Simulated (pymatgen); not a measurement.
# How thermal motion changes the powder pattern of FeBO₃

FeBO₃ in the trigonal space group R3̄c; a = 4.626 Å and c = 14.493 Å. The lines were computed for Cu Kα radiation (1.5418 Å) by kinematic theory, once with the atoms at rest and then with B factors that average 0.50 Å², 1.01 Å² and 2.01 Å². Each pattern is scaled to its strongest line; the right panel compares each line with its height for atoms at rest, relative to the line at the lowest angle.

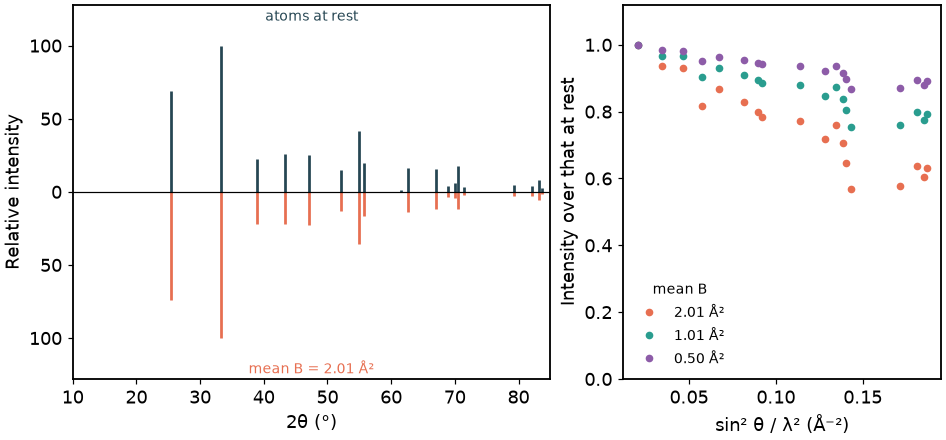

Thermal motion leaves every line where it is and weakens it by exp(−2B sin² θ/λ²), the more the higher the angle. (220) at 83.61°, the line at the highest angle that all runs share, keeps 63 % of its intensity when B averages 2.01 Å², measured against (012) at 25.40°. The formula with that mean B gives 51 %. The difference comes from the atoms' unlike B factors, which weigh differently in each line.

Measured cost of the runs behind these results (pymatgen, X-ray powder pattern, FeBO3): 4 runs, 1.5 s each, on 1 thread of Arm Neoverse V1, shared host.
